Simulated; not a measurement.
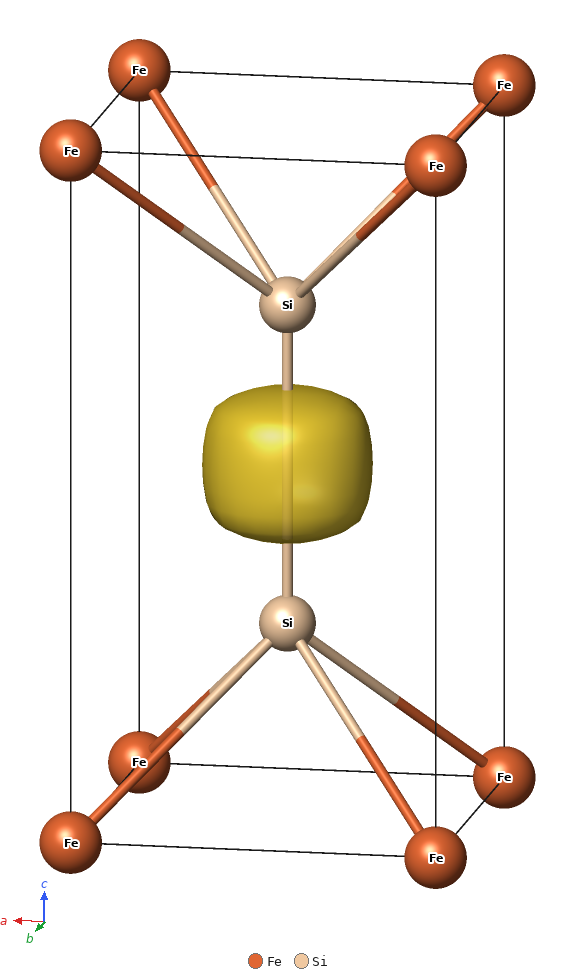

Figure. FeSi2. Isosurface of the ELF at 0.8 (yellow), seen at an oblique angle. Core shells and regions of very low density are left out. Sticks mark near contacts.

Space group P4/mmm; computed pressure about −12 GPa in this cell; the program warned that a starting moment wasn't kept; spin-polarised.

Computed with Kohn-Sham DFT of a periodic cell, PBEsol, built-in PAW.

Core electrons are frozen (PAW), and the valence fields are smoothed inside the atomic spheres.

The calculation's input:

```
crystal:
  lattice:
    - [2.7366408154, 0.0, 0.0]
    - [0.0, 2.7366408154, 0.0]
    - [0.0, 0.0, 5.2285745534]
  atoms:
    - { symbol: Fe, position: [0.0, 0.0, 0.0], spin: 3.0 }
    - { symbol: Si, position: [0.5, 0.5, 0.73] }
    - { symbol: Si, position: [0.5, 0.5, 0.27] }
hamiltonian:
  xc: pbesol
  pseudopotentials: { kind: paw }
magnetization:
  spin_polarized: true
kpoints:
  mp_grid: { grid: [10, 10, 5] }
scf:
  occupations: { method: fermi_dirac, width: 0.05 }
output:
  forces: true
  stress: true
  eigenvalues: true
  write_density: true
  write_potential: true
  elf: true
  volumetric_format: npy
```

Run with:

```sh
dft run input.yaml --threads 2 --pin off --max-ram 5632MiB --backend cpu --events-out ev --progress --plain --runs-dir out
```

Below, planes, directions and counts refer to the conventional cell (a = 2.74 Å, b = 2.74 Å, c = 5.23 Å, α = 90.00°, β = 90.00°, γ = 90.00°).

Q: What do the ELF domains correspond to?

A: The ELF exceeds this value in one region between bonded Si–Si atoms, counted in one cell of 3 atoms. Any copies at cell faces, edges or corners count once. Profiles from the grid: Fe–Si (2.40 Å): the ELF peaks at about 0.65 in the valence shell of Si, 0.9 Å from its nucleus, and is about 0.45 at the midpoint. Si–Si (2.41 Å): the ELF peaks at about 0.95 between the atoms.
